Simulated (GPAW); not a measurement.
MgSe (Fm-3m), treated twice.

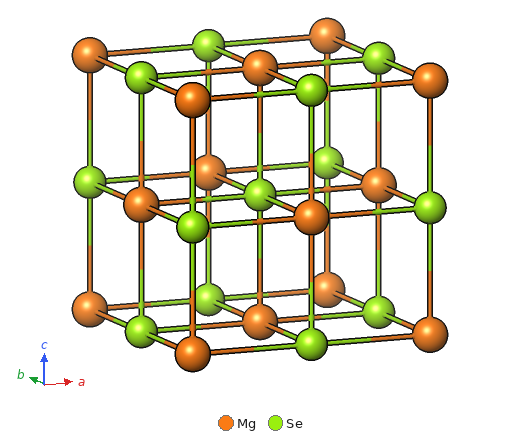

The structure (magnesium orange, selenium green). Some periodic images of atoms are drawn too.

The database entry behind the starting cell differs from later determinations by our own check (0.1 to 0.3 % short, probably kX units), so it need not match the best structure at ambient conditions.

```cif
data_structure
_symmetry_space_group_name_H-M 'P 1'
_symmetry_Int_Tables_number 1
_cell_length_a 3.8544
_cell_length_b 3.8544
_cell_length_c 3.8544
_cell_angle_alpha 60.000
_cell_angle_beta 60.000
_cell_angle_gamma 60.000
_cell_volume 40.49
loop_
_atom_site_label
_atom_site_type_symbol
_atom_site_fract_x
_atom_site_fract_y
_atom_site_fract_z
_atom_site_occupancy
Mg1 Mg 0.00000 0.00000 0.00000 1
Se2 Se 0.50000 0.50000 0.50000 1
```

The cell and positions come from the Crystallography Open Database and are kept as given unless a step says otherwise.

The first (GPAW, G0W0 on PBE, PAW, 4×4×4 mesh, 128 bands, screening to 125 eV, Godby-Needs plasmon pole) moved the gap on the mesh from 1.82 eV to 2.92 eV.

**Question.** What gap does the second give (GPAW, G0W0 on PBE, PAW, 4×4×4 mesh, 128 bands, screening to 125 eV, full frequency, Hilbert transform)?

2.94 eV, that is +0.01 eV from the first. These two treatments agree here; that need not hold for other pole counts or grids.

These stock PAW sets were not made for GW; the filled d or f shell of Se lies in the frozen core, which bears on start and correction.

In the G0W0 run levels were corrected at 2 k points alone, so a gap called «on the mesh» is the least over those, and an edge elsewhere would be missed.

Wall times in the study that this comes from, which may hold more runs than are used here (GPAW, PBE, MgSe, 2 atoms, k-mesh 4×4×4, cutoff 450 eV), all on 4 MPI ranks of Arm Neoverse V2, shared host:

| run | bands | screening cutoff | frequencies | wall time |
| --- | --- | --- | --- | --- |
| states at fixed density | 138 | – | – | 4.1 s |
| G0W0 | 128 | 125 eV | plasmon pole | 16 s |
| G0W0 | 128 | 125 eV | full frequency | 40 s |

Each time is that of one step. Some steps read the files of earlier runs, which need not all be listed here.

[Paths, hosts, dates, memory and timing lines, banners, echoed tables and standing remarks are left out of the program output.]

[Logs are printed without paths, hosts, clocks, repeated set-up lines and the standing remarks that a program may print on its own settings, such as how far it seeks lower states.]

[Runs of the session that timed out or met a known fault of the program may be left out.]

[Hosts, paths, dates, database ids (printed as entryN), source tags and the programs' standing remarks are cut or masked in the printed files.]
